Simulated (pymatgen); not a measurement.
# ZnNi seen with X-rays and with neutrons

ZnNi (space group Pm3̄m, No. 221), with a = 2.908 Å. Both patterns were computed from this one structure by kinematic theory, for Cu Kα radiation (1.5418 Å) and neutrons of 1.225 Å (nuclear scattering alone). The axis Q = 4π sin θ/λ doesn’t depend on the wavelength, so lines of the same planes stand at the same place.

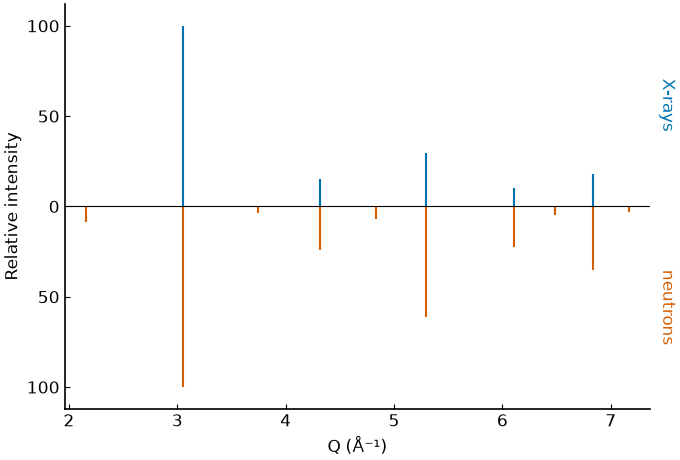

(110), at d = 2.057 Å, is the strongest line with both in the range shown. (211) goes from 30 % with X-rays to 61 % with neutrons. X-rays scatter from electrons, so Zn with 30 of them outweighs Ni with 28, and the atoms' scattering falls off towards high Q. Neutrons scatter from nuclei, without such a fall-off, and with scattering lengths that have nothing to do with the number of electrons: 5.7 fm for Zn and 10.3 fm for Ni. The X-ray pattern was computed with the atoms at rest, the neutron pattern with B factors of 0.7 to 0.9 Å². Both patterns are scaled to their strongest line in the range shown; lines under about 2 % are missing.

Measured cost of the runs behind these results (pymatgen, ZnNi), all on 1 thread of Arm Neoverse V2, shared host:

| run | wall time |
| --- | --- |
| X-ray powder pattern | 1.3 s |
| neutron powder pattern | 1.3 s |
